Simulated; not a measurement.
# Which phonons of CaIrSi₃ the electrons damp

CaIrSi₃ (space group I4mm, No. 107), with a = 4.171 Å and c = 9.833 Å. Computed with PBEsol: phonons by linear response on 4 × 4 × 4 wavevectors and couplings interpolated to a 20 × 20 × 20 mesh, at the computed lattice constants. The area of each dot shows the half width of that phonon.

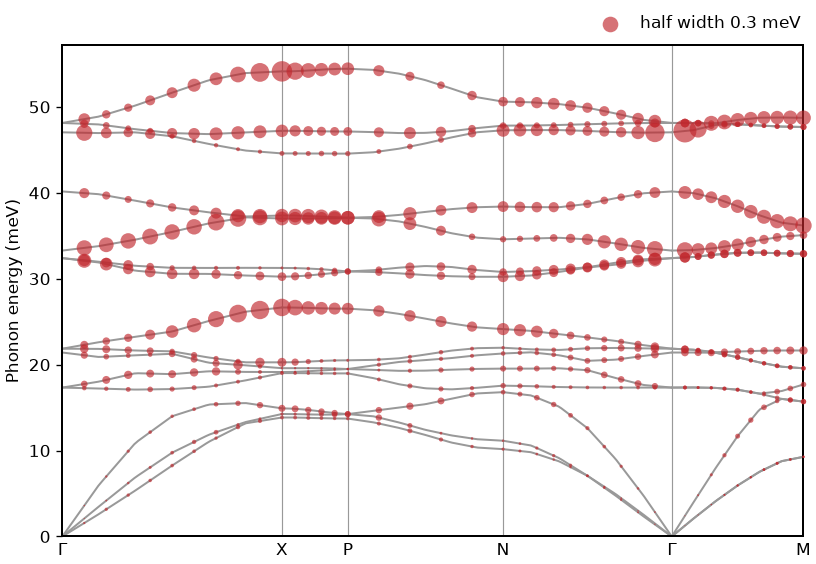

Phonons decay into electron–hole pairs, which gives them a width. The largest half width on these lines is 0.65 meV, for a phonon of 47.2 meV between Γ and M, about 10 % of the way from Γ. Dots stand at the 39 wavevectors for which widths are at hand; bare stretches of the lines say nothing on damping. Summed over the whole zone the coupling constant is λ = 0.55. Halving the mesh of the coupling within this run changes λ by 2 %, so it is settled no better than that.

Spin–orbit coupling is left out; with Ir in the crystal it can change these values noticeably.

Run time: 3.7 min on 1 × NVIDIA GB200 with 16 threads of Arm Neoverse V2, shared host (DFPT phonons and electron-phonon coupling, PBEsol, CaSi3Ir, 5 atoms, k-mesh 12×12×12, cutoff 420 eV, q-mesh 4×4×4, dense mesh 20×20×20).
